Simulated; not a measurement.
## FeH2S2 (model structure): convergence and level of theory in optics

How far do the settings move the optical read-outs of FeH2S2 (model structure)? The cell was made here by substitution or stacking, whether or not such a phase is known.

Main program and level: unnamed code; DFT, PBE, plane-wave PAW, default files, scalar-relativistic, independent-particle optical response without local fields.

### Step 1. The starting structure

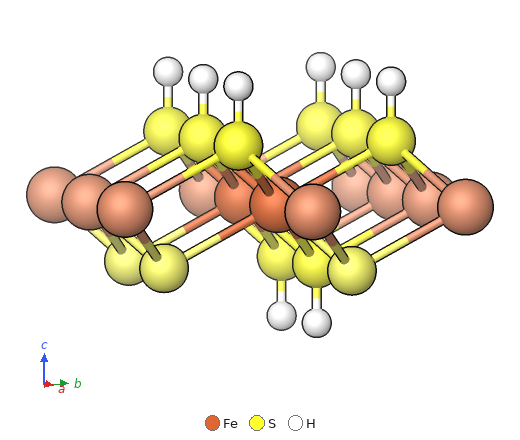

Start, viewed from the side, with the c axis up; iron orange, sulfur yellow, hydrogen white. 2×1×1 cells are drawn. Some periodic images of atoms are drawn too.

The cell holds 5 atoms: 1 Fe, 2 S and 2 H. Its edges and angles: a = 3.942 Å, b = 3.942 Å, c = 33.463 Å, α = 90.0°, β = 90.0°, γ = 120.0°. All O replaced by S in a single layer of FeH2O2. Vacuum lies along c. The height across the vacuum is the one that the program set for its solve, not the one typed.

### Step 2. Relaxation

Spectra hang on bond lengths, so the cell is first brought to its minimum.

This step: DFT, PBE, plane-wave PAW, default files, scalar-relativistic, relaxation.

Input file input.yaml:

```yaml
crystal:
  lattice:
    - [3.94175654, 0.0, 0.0]
    - [-1.97087827, 3.4136613, 0.0]
    - [0.0, 0.0, 19.97552948]
  atoms:
    - { symbol: Fe, position: [0.66666667, 0.33333333, 0.5], spin: 3.0 }
    - { symbol: S, position: [0.0, 0.0, 0.56213709] }
    - { symbol: S, position: [0.33333333, 0.66666667, 0.43786291] }
    - { symbol: H, position: [0.0, 0.0, 0.62093821] }
    - { symbol: H, position: [0.33333333, 0.66666667, 0.37906179] }
  periodic: [true, true, false]
magnetization:
  spin_polarized: true
kpoints:
  mp_grid: { grid: [8, 8, 1] }
scf:
  occupations: { method: fermi_dirac, width: 0.05 }
hamiltonian:
  xc: pbe
  pseudopotentials: { kind: paw }
output:
  forces: true
  stress: true
relax:
  f_tol: 0.02
  max_steps: 50
  cell: {}
```

On the command line:

```bash
dft run input.yaml --threads 4 --pin off --max-ram 8192MiB --backend cpu --events-out ev --progress --plain --runs-dir out
```

Numbers of over 12 decimals in the logs are rounded to 6 here.

The program printed:

```text
[...]
- [3.738334, 0.0, 0]
    - [-1.869167, 3.237492, 0]
    - [0, 0, 33.463219]
  atoms:
    - { symbol: Fe, position: [0.666667, 0.333333, 0.298470] }
    - { symbol: S, position: [-6.476300973533494e-17, -3.700743411970604e-17, 0.335526] }
    - { symbol: S, position: [0.333333, 0.666667, 0.261414] }
    - { symbol: H, position: [-6.476300973533495e-17, -3.7007434119706044e-17, 0.376099] }
    - { symbol: H, position: [0.333333, 0.666667, 0.220841] }
[key lines of the parts left out:]
SCF converged after 10 iterations
Magnetization: 3.9536 μB (16.9768 up, 13.0232 down)
Free energy (F): -6316.593589 eV
Fermi energy:    -3.408860 eV
P = ½ c Tr σ = -0.0245 N/m
```

It took 21 s on 4 threads of Intel Xeon Platinum 8488C (Sapphire Rapids), shared host; peak memory 0.9 GiB; 75 s of CPU time.

With the open boundary the program solves in a cell lengthened to 33.5 Å along the normal; volumes below are of that cell.

Step by step:

```tsv
step	energy less that of the first step (eV)	largest force component (eV/Å)	volume (Å³)
1	0.0000	7.4756	450.28
2	-0.9234	2.7693	437.46
3	-1.1695	1.0679	413.30
4	-1.2114	0.0957	412.37
5	-1.2139	0.0539	409.64
6	-1.2158	0.0036	405.00
7*	-1.2122	0.0053	405.00
```

Relaxation steps marked * repeat the geometry before them on a plane-wave basis chosen anew for their cell, so energy and pressure can jump there.

Forces are held to the 12 operations that the run works with; a distortion that breaks them can't arise in this run.

```tsv
cell as run	before	after	change
a (Å)	3.942	3.738	-5.2 %
b (Å)	3.942	3.738	-5.2 %
```

The atoms that moved most (Å, along periodic axes as changes of fractional coordinates times the final cell, across vacuum about the mean position):

```tsv
atom	dx	dy	dz	length
H5	0.000	0.000	-0.182	0.182
H4	0.000	0.000	0.182	0.182
```

The relaxation ends with a largest force component of 0.0053 eV/Å.

### Step 3. Spectrum

With the density converged, the vertical transitions are summed over the zone.

This step: DFT, PBE, plane-wave PAW, default files, scalar-relativistic, independent-particle optical response without local fields.

Input file input.yaml:

```yaml
crystal:
  lattice:
    - [3.7383338892, 0.0, 0.0]
    - [-1.8691669446, 3.2374921158, 0.0]
    - [0.0, 0.0, 20.2]
  atoms:
    - { symbol: Fe, position: [0.6666666667, 0.3333333333, 0.5], spin: 3.0 }
    - { symbol: S, position: [0.0, 0.0, 0.5613871728] }
    - { symbol: S, position: [0.3333333333, 0.6666666667, 0.4386128272] }
    - { symbol: H, position: [0.0, 0.0, 0.6285992462] }
    - { symbol: H, position: [0.3333333333, 0.6666666667, 0.3714007538] }
magnetization:
  spin_polarized: true
kpoints:
  mp_grid: { grid: [8, 8, 1] }
scf:
  occupations: { method: gaussian, width: 0.02 }
hamiltonian:
  xc: pbe
  pseudopotentials: { kind: paw }
output:
  optics:
    e_range: [0, 20]
    de: 0.05
    sigma: 0.1
    nscf_kmesh: { grid: [12, 12, 1] }
    bands: { spectra_wanted_up_to: 20 }
```

The program printed:

```text
[...]
Crystal: 5 atoms, lattice volume = 244.477 Å³
Basis set: ecut = 420 eV, 4795 PW (Γ)
Bands: 22, of which v1, the nominal top of the filled ones, is band 15 counted from 1 (14 counted from 0)
[...]
k-points: 10 of 64
[...]
SCF 1 converged in 17 iterations: F = -6316.590153 eV  dr2 = 3.03e-12
[...]
SCF converged after 17 iterations
Magnetization: 4.0000 μB (17.0000 up, 13.0000 down)
[...]
Free energy (F): -6316.590153 eV
[...]
Fermi energy:    -0.626181 eV
[...]
(head of the table of spectra)
# eps_inf(xx yy zz) = 9.600300 9.600300 2.413746
# eps_inf_bands = all
# eps_inf_summed_bands(xx yy zz) = 9.587216 9.587216 2.401220
# eps_inf_completed(xx yy zz) = 9.600300 9.600300 2.413746
# k_sum = mesh_cells
# eps2_relative_error = 0.0010
# eps_inf_relative_error = 0.0038
# f_sum_n_eff(xx yy zz) = 17.346537 17.346537 17.568769 of n_electrons = 30.000000
# f_sum_n_eff_momentum_only(xx yy zz) = 18.643612 18.643612 18.976733
# n_bands = 101
# n_bands_set_by = photon_energy
# valid_up_to_ev = 26.377700
# evaluated_top_ev = 119.600000
# all_electron_strengths = true
# band_completion = completed
# lanczos_steps = 7
# wanted_up_to_ev = 20.000000
# change_inside_cells = 0.0006 (estimated)
```

The job ended after 33 s (4 threads; peak memory 1.6 GiB; 2.1 min of CPU time).

Read-outs, printed or worked out from the files:

```
magnetization                                         : 4 μB
absolute magnetization                                : 4.037 μB
site moments                                          : 3.395, 0.04431, 0.04431, 0.001456, 0.001456 μB
static polarisability along x                         : 13.82 Å
onset (0.5 % absorbance, or the direct gap if higher) : 0.2441 eV
strongest absorbance peak                             : 10.52 eV
peak absorbance                                       : 12.55 %
least direct gap on the mesh                          : 0.2441 eV
bands summed                                          : 101
spectra valid up to                                   : 26.38 eV
program's estimate of the k-sum error in Im epsilon   : 0.1 %
electrons in the f-sum                                : 17.35
```

The absorbance of the free sheet, E ∥ x or y has structure finer than the step of the table below, so its rows give means over 1 eV, whole bins alone (the curve runs from 0 to 20 eV). Peaks (eV: height): 3.5: 7.28, 4.5: 8.33, 7.2: 12.3, 7.6: 12.1, 8.8: 12.0, 10.5: 12.5, 13.9: 8.14.

Absorbance of the free sheet, E ∥ x or y against photon energy; means over each step:

```tsv
photon energy (eV)	absorbance of the free sheet, E ∥ x or y (%)
1	1.11
2	1.20
3	3.12
4	5.75
5	5.36
6	5.60
7	11.4
8	10.7
9	10.2
10	10.00
11	9.82
12	7.59
13	7.04
14	7.02
15	5.46
16	3.63
17	3.20
18	2.69
19	2.35
```

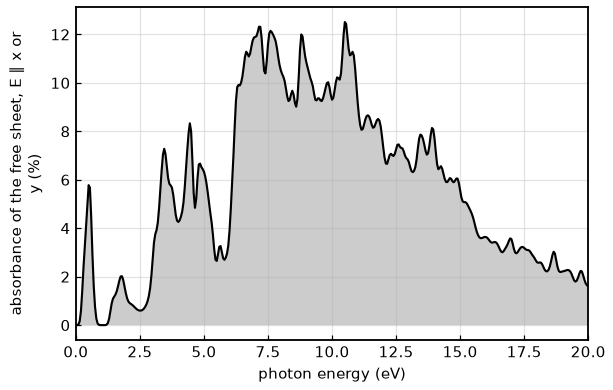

Absorbance of the free sheet, E ∥ x or y against photon energy.

### Step 4. Line width, 0.2 eV

The broadening is typed; it stands in for lifetimes and for the finite mesh, and it sets peak heights.

input.yaml: that of step 3 with these lines changed.

```diff
@@ -24,3 +24,3 @@
     de: 0.05
-    sigma: 0.1
+    sigma: 0.2
     nscf_kmesh: { grid: [12, 12, 1] }
```

The program printed:

```text
[...]
Crystal: 5 atoms, lattice volume = 244.477 Å³
Basis set: ecut = 420 eV, 4795 PW (Γ)
Bands: 22, of which v1, the nominal top of the filled ones, is band 15 counted from 1 (14 counted from 0)
[...]
k-points: 10 of 64
[...]
SCF 1 converged in 17 iterations: F = -6316.590153 eV  dr2 = 3.03e-12
[...]
SCF converged after 17 iterations
Magnetization: 4.0000 μB (17.0000 up, 13.0000 down)
[...]
Free energy (F): -6316.590153 eV
[...]
Fermi energy:    -0.626181 eV
[...]
(head of the table of spectra)
# eps_inf(xx yy zz) = 10.544704 10.544704 2.415857
# eps_inf_bands = all
# eps_inf_summed_bands(xx yy zz) = 10.531873 10.531873 2.403573
# eps_inf_completed(xx yy zz) = 10.544704 10.544704 2.415857
# k_sum = mesh_cells
# eps2_relative_error = 0.0005
# eps_inf_relative_error = 0.0038
# f_sum_n_eff(xx yy zz) = 17.393672 17.393672 17.611230 of n_electrons = 30.000000
# f_sum_n_eff_momentum_only(xx yy zz) = 18.685794 18.685794 19.010596
# n_bands = 103
# n_bands_set_by = photon_energy
# valid_up_to_ev = 26.742439
# evaluated_top_ev = 120.350000
# all_electron_strengths = true
# band_completion = completed
# lanczos_steps = 6
# wanted_up_to_ev = 20.000000
# change_inside_cells = 0.0005 (estimated)
```

Wall time 33 s (4 threads); peak memory 1.6 GiB; 2.1 min of CPU time.

This step gave:

| Property | Result |
| --- | --- |
| static polarisability along x | 15.34 Å |
| strongest absorbance peak | 7.090 eV |
| peak absorbance | 11.95 % |
| bands summed | 103 |
| spectra valid up to | 26.74 eV |
| program's estimate of the k-sum error in Im epsilon | 0.05 % |
| electrons in the f-sum | 17.39 |

The absorbance of the free sheet has structure finer than the step of the table below, so its rows give means over 2 eV, whole bins alone (the curve runs from 0 to 20 eV). Peaks (eV: height): base run 3.5: 7.28, 4.5: 8.33, 7.2: 12.3, 7.6: 12.1, 8.8: 12.0, 10.5: 12.5, 13.9: 8.14; line width, 0.2 eV 0.5: 4.41, 3.5: 6.52, 4.5: 7.11, 7.1: 11.9, 8.9: 11.2, 10.6: 11.7.

The runs together. Absorbance of the free sheet against photon energy; means over each step:

```tsv
photon energy (eV)	base run (%)	line width, 0.2 eV (%)
2	0.963	1.000
4	5.71	5.66
6	6.75	6.78
8	10.9	10.9
10	10.3	10.2
12	7.70	7.74
14	6.73	6.72
16	3.87	3.88
18	2.77	2.78
```

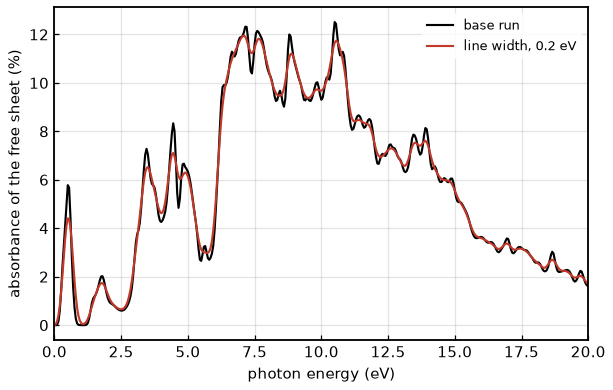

Absorbance of the free sheet, plotted against photon energy.

The static polarisability goes from 13.8 to 15.3 Å, the least direct gap stays at 0.244 eV, the onset stays at 0.244 eV and the strongest peak, at 10.5 eV before, now lies at 7.09 eV, at about the same cost.

### Step 5. Functional LDA

The cell stays as it is, so only the potential changes with the functional.

This step: DFT, LDA, plane-wave PAW, default files, scalar-relativistic, independent-particle optical response without local fields.

input.yaml: that of step 4 with these lines changed.

```diff
@@ -18,3 +18,3 @@
 hamiltonian:
-  xc: pbe
+  xc: lda
   pseudopotentials: { kind: paw }
@@ -24,3 +24,3 @@
     de: 0.05
-    sigma: 0.2
+    sigma: 0.1
     nscf_kmesh: { grid: [12, 12, 1] }
```

The program printed:

```text
[...]
Crystal: 5 atoms, lattice volume = 244.477 Å³
Basis set: ecut = 420 eV, 4795 PW (Γ)
Bands: 22, of which v1, the nominal top of the filled ones, is band 15 counted from 1 (14 counted from 0)
[...]
k-points: 10 of 64
[...]
SCF 1 converged in 16 iterations: F = -6189.989340 eV  dr2 = 1.04e-12
[...]
SCF converged after 16 iterations
Magnetization: 3.9226 μB (16.9613 up, 13.0387 down)
[...]
Free energy (F): -6189.989340 eV
[...]
Fermi energy:    -0.790714 eV
[...]
(head of the table of spectra)
# intraband_term = drude
# n_periodic_directions = 2
# eps1_interband_at_0(xx yy zz xy xz yz) = 49.022815 49.022815 2.492282 0.000000 0.000000 0.000000
# eps1_interband_at_0_completed(xx yy zz) = 49.036045 49.036045 2.504902
# k_sum = mesh_cells
# eps2_relative_error = 0.0003
# drude_weight_relative_error = 0.0041
# eps1_interband_at_0_relative_error = 0.0104
# f_sum_interband_n_eff(xx yy zz) = 17.193478 17.193478 17.592916
# f_sum_interband_n_eff_momentum_only(xx yy zz) = 18.612931 18.612931 19.086048
# fermi_ev = -0.815901
# fermi_mp_grid = 12 12 1
# fermi_mp_shift = 0 0 0
# occupation_method = gaussian
# smearing_width_ev = 2e-2
# drude_damping_ev = 0e0
# drude_plasma_energy_squared_ev2(xx yy zz xy xz yz) = 0.610462 0.610462 0.000000 0.000000 0.000000 0.000000
# drude_plasma_energy_ev(xx yy zz) = 0.781321 0.781321 0.000000
# f_sum_intraband_n_eff(xx yy zz) = 0.108239 0.108239 0.000000
# f_sum_n_eff(xx yy zz) = 17.301717 17.301717 17.592916 of n_electrons = 30.000000
```

The job ended after 54 s (4 threads; peak memory 1.6 GiB; 3.5 min of CPU time).

This step gave:

- magnetization: 3.923 μB
- absolute magnetization: 3.939 μB
- site moments: 3.301, 0.04455, 0.04455, 0.003843, 0.003843 μB
- strongest absorbance peak: 10.44 eV
- peak absorbance: 12.53 %
- bands summed: 101
- spectra valid up to: 26.27 eV
- program's estimate of the k-sum error in Im epsilon: 0.03 %
- electrons in the f-sum: 17.30

Bands touch or overlap by little at this level, so the carriers are few and their weight hangs on smearing, mesh and functional.

The runs together. Absorbance of the free sheet against photon energy; read off at these points:

```tsv
photon energy (eV)	base run (%)	functional LDA (%)
1.0	9.4e-5	1.1e-4
2.0	1.11	0.611
3.0	2.76	3.62
4.0	4.26	5.29
4.4	7.91	4.95
5.0	6.34	5.65
6.0	3.90	8.40
7.0	11.9	11.5
7.2	12.3	10.9
7.6	12.1	12.5
8.0	10.5	9.40
8.8	12.0	11.3
9.0	10.8	9.90
10.0	9.30	10.1
10.4	11.1	12.3
10.5	12.5	12.1
11.0	9.21	8.17
12.0	7.33	6.13
13.0	6.72	6.30
14.0	7.70	6.39
15.0	5.55	5.25
16.0	3.64	3.16
17.0	3.56	3.22
18.0	2.60	2.56
19.0	2.22	2.13
20.0	1.61	1.57
```

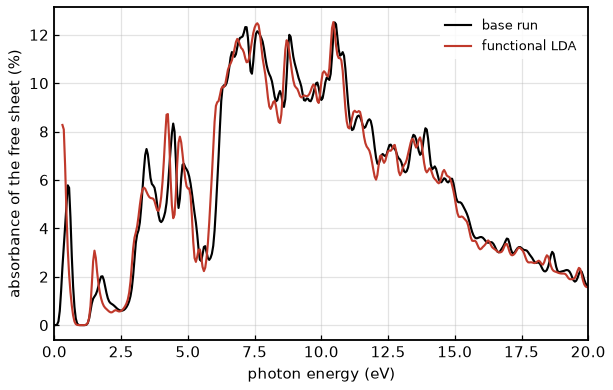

Absorbance of the free sheet against photon energy.

The strongest peak goes from 10.5 to 10.4 eV, at 1.6 times the base run's time.

### Step 6. Uniaxial strain, x +6.0 %

Deforming the cell changes overlaps and with them gaps and oscillator strengths.

This step: DFT, PBE, plane-wave PAW, default files, scalar-relativistic, independent-particle optical response without local fields.

input.yaml: that of step 5 with these lines changed.

```diff
@@ -2,4 +2,4 @@
   lattice:
-    - [3.7383338892, 0.0, 0.0]
-    - [-1.8691669446, 3.2374921158, 0.0]
+    - [3.9626339225, 0.0, 0.0]
+    - [-1.9813169613, 3.2374921158, 0.0]
     - [0.0, 0.0, 20.2]
@@ -18,3 +18,3 @@
 hamiltonian:
-  xc: lda
+  xc: pbe
   pseudopotentials: { kind: paw }
```

The program printed:

```text
[...]
Crystal: 5 atoms, lattice volume = 259.146 Å³
Basis set: ecut = 420 eV, 5111 PW (Γ)
Bands: 22, of which v1, the nominal top of the filled ones, is band 15 counted from 1 (14 counted from 0)
[...]
k-points: 21 of 64
[...]
SCF 1 converged in 21 iterations: F = -6316.536191 eV  dr2 = 1.20e-13
[...]
SCF converged after 21 iterations
Magnetization: 4.0000 μB (17.0000 up, 13.0000 down)
[...]
Free energy (F): -6316.536191 eV
[...]
Fermi energy:    -0.912780 eV
[...]
(head of the table of spectra)
# eps_inf(xx yy zz) = 8.872023 7.659372 2.315957
# eps_inf_bands = all
# eps_inf_summed_bands(xx yy zz) = 8.859452 7.646777 2.303854
# eps_inf_completed(xx yy zz) = 8.872023 7.659372 2.315957
# k_sum = mesh_cells
# eps2_relative_error = 0.0008
# eps_inf_relative_error = 0.0038
# f_sum_n_eff(xx yy zz) = 17.308332 17.281614 17.490440 of n_electrons = 30.000000
# f_sum_n_eff_momentum_only(xx yy zz) = 18.613981 18.618456 18.955101
# n_bands = 104
# n_bands_set_by = photon_energy
# valid_up_to_ev = 26.729382
# evaluated_top_ev = 119.400000
# all_electron_strengths = true
# band_completion = completed
# lanczos_steps = 7
# wanted_up_to_ev = 20.000000
# change_inside_cells = 0.0011 (estimated)
```

It took 62 s on 4 threads; peak memory 2.6 GiB.

Read-outs, printed or worked out from the files:

* magnetization: 4 μB
* absolute magnetization: 4.035 μB
* site moments: 3.421, 0.04010, 0.04010, 0.001238, 0.001238 μB
* static polarisability along x: 12.65 Å
* onset (0.5 % absorbance, or the direct gap if higher): 0.2183 eV
* strongest absorbance peak: 6.351 eV
* peak absorbance: 12.37 %
* least direct gap on the mesh: 0.2183 eV
* bands summed: 104
* spectra valid up to: 26.73 eV
* program's estimate of the k-sum error in Im epsilon: 0.08 %
* electrons in the f-sum: 17.31

The atoms keep their fractional positions in the strained cell; they aren't relaxed.

The static polarisability goes from 13.8 to 12.7 Å, the least direct gap goes from 0.244 to 0.218 eV, the onset goes from 0.244 to 0.218 eV and the strongest peak, at 10.5 eV before, now lies at 6.35 eV, at 1.9 times the base run's time.

### Step 7. Open boundary along the normal

A sheet's results per area should not hang on the cell's height; this step tests that.

input.yaml: that of step 6 with these lines changed.

```diff
@@ -2,4 +2,4 @@
   lattice:
-    - [3.9626339225, 0.0, 0.0]
-    - [-1.9813169613, 3.2374921158, 0.0]
+    - [3.7383338892, 0.0, 0.0]
+    - [-1.8691669446, 3.2374921158, 0.0]
     - [0.0, 0.0, 20.2]
@@ -11,2 +11,3 @@
     - { symbol: H, position: [0.3333333333, 0.6666666667, 0.3714007538] }
+  periodic: [true, true, false]
 magnetization:
```

The program printed:

```text
[...]
Crystal: 5 atoms, lattice volume = 413.806 Å³
Basis set: ecut = 420 eV, 8107 PW (Γ)
Bands: 22, of which v1, the nominal top of the filled ones, is band 15 counted from 1 (14 counted from 0)
[...]
k-points: 10 of 64
[...]
SCF 1 converged in 16 iterations: F = -6316.590135 eV  dr2 = 1.91e-14
[...]
SCF converged after 16 iterations
Magnetization: 4.0000 μB (17.0000 up, 13.0000 down)
[...]
Free energy (F): -6316.590135 eV
[...]
Fermi energy:    -3.405800 eV
[...]
(head of the table of spectra)
# eps_inf(xx yy zz) = 6.080057 6.080057 1.835229
# eps_inf_bands = all
# eps_inf_summed_bands(xx yy zz) = 6.072449 6.072449 1.827946
# eps_inf_completed(xx yy zz) = 6.080057 6.080057 1.835229
# k_sum = mesh_cells
# eps2_relative_error = 0.0010
# eps_inf_relative_error = 0.0038
# f_sum_n_eff(xx yy zz) = 17.385811 17.385811 17.605863 of n_electrons = 30.000000
# f_sum_n_eff_momentum_only(xx yy zz) = 18.678688 18.678688 18.998570
# n_bands = 144
# n_bands_set_by = photon_energy
# valid_up_to_ev = 26.804095
# evaluated_top_ev = 120.100000
# all_electron_strengths = true
# band_completion = completed
# lanczos_steps = 6
# wanted_up_to_ev = 20.000000
# change_inside_cells = 0.0004 (estimated)
```

Run time: 70 s. Hardware: 4 threads; peak memory 2.3 GiB; 4.3 min of CPU time.

Read-outs, printed or worked out from the files:

| Property | Result |
| --- | --- |
| absolute magnetization | 4.040 μB |
| site moments | 3.395, 0.04431, 0.04431, 0.001457, 0.001457 μB |
| static polarisability along x | 13.82 Å |
| onset (0.5 % absorbance, or the direct gap if higher) | 0.2441 eV |
| strongest absorbance peak | 7.549 eV |
| peak absorbance | 12.55 % |
| least direct gap on the mesh | 0.2441 eV |
| bands summed | 144 |
| spectra valid up to | 26.80 eV |
| program's estimate of the k-sum error in Im epsilon | 0.1 % |
| electrons in the f-sum | 17.39 |

The absorbance of the free sheet has structure finer than the step of the table below, so its rows give means over 1 eV, whole bins alone (the curve runs from 0 to 20 eV). Peaks (eV: height): base run 3.5: 7.28, 4.5: 8.33, 7.2: 12.3, 7.6: 12.1, 8.8: 12.0, 10.5: 12.5, 13.9: 8.14; open boundary along the normal 3.5: 7.26, 4.5: 8.35, 4.8: 6.59, 7.2: 12.2, 7.5: 12.5, 8.8: 12.2, 10.5: 11.6.

The runs together. Table of absorbance of the free sheet by photon energy; means over each step:

```tsv
photon energy (eV)	base run (%)	open boundary along the normal (%)
1	1.11	1.11
2	1.20	1.20
3	3.12	3.12
4	5.75	5.76
5	5.36	5.32
6	5.60	5.59
7	11.4	11.5
8	10.7	10.6
9	10.2	10.2
10	10.00	10.2
11	9.82	9.68
12	7.59	7.68
13	7.04	7.04
14	7.02	6.94
15	5.46	5.51
16	3.63	3.60
17	3.20	3.20
18	2.69	2.75
19	2.35	2.27
```

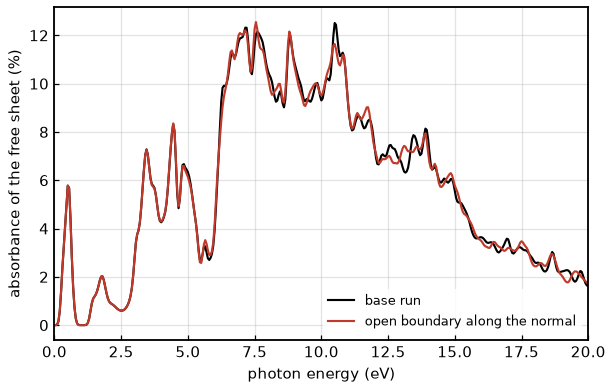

Absorbance of the free sheet against photon energy.

The static polarisability stays at 13.8 Å, the least direct gap stays at 0.244 eV, the onset stays at 0.244 eV and the strongest peak, at 10.5 eV before, now lies at 7.55 eV, at 2.1 times the base run's time.

(Continued in part 2 of 2.)

[Logs are printed without paths, hosts, clocks, repeated set-up lines and the standing remarks that a program may print on its own settings, such as how far it seeks lower states.]

[Hosts, paths, dates, database ids (printed as entryN), source tags and the programs' standing remarks are cut or masked in the printed files.]
